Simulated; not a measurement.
# How the atoms sit in BaRu₂As₂

BaRu₂As₂ in the tetragonal space group I4/mmm, a = 4.158 Å and c = 12.019 Å. The picture shows the structure after relaxing cell and atoms with PBE with D3(BJ) dispersion.

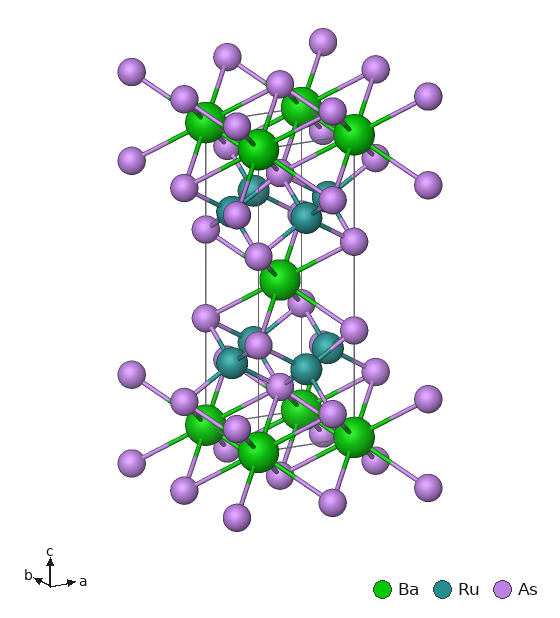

Thin lines mark the conventional cell. Atoms beyond the cell are drawn where they complete the neighbours of those inside.

**How many As atoms surround each Ba, and how are they arranged?** Eight As, at the corners of a distorted cube, 3.43 Å away.

**How many As atoms surround each Ru, and how are they arranged?** Four As, at the corners of a distorted tetrahedron, 2.42 Å away.

**And seen from As: to which atoms is it bound?** To four Ba and four Ru.

The run (cell relaxation, PBE+D3(BJ), BaAs2Ru2, 5 atoms, k-mesh 10×10×10, cutoff 420 eV) took 53 s on 4 threads of Arm Neoverse V1, shared host.
